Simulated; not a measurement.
# Bands of Cu₂O along high-symmetry lines

Cuprite (Cu₂O), cubic, space group Pn3̄m (No. 224), with a = 4.260 Å. These bands were taken from a PBEsol calculation by the program (a plane-wave cutoff of 572 eV and 5 × 5 × 5 k-points). Dots are the computed points. Zero is the top of the valence band.

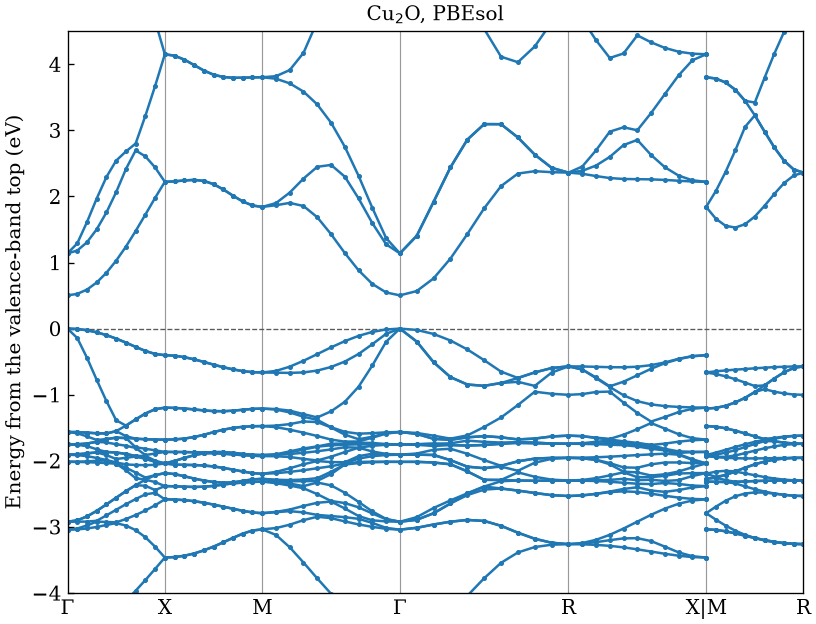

Both band edges lie at Γ on this path. The smallest gap on the path, 0.50 eV, is a vertical one to within 0.01 eV. PBEsol as a rule gives too small a gap, so the measured one is probably larger.

| point | highest filled (eV) | lowest empty (eV) | difference (eV) |
| --- | --- | --- | --- |
| Γ | 0.00 | 0.50 | 0.50 |
| X | −0.40 | 2.22 | 2.62 |
| M | −0.66 | 1.84 | 2.50 |
| R | −0.57 | 2.36 | 2.93 |

Measured cost: 78 s on 4 threads of Intel Xeon at 2.70GHz, shared host (SCF, optical response and bands, PBEsol, LAPW, Cu2O, 6 atoms, k-mesh 5×5×5, cutoff 571.9 eV, dense mesh 8×8×8).
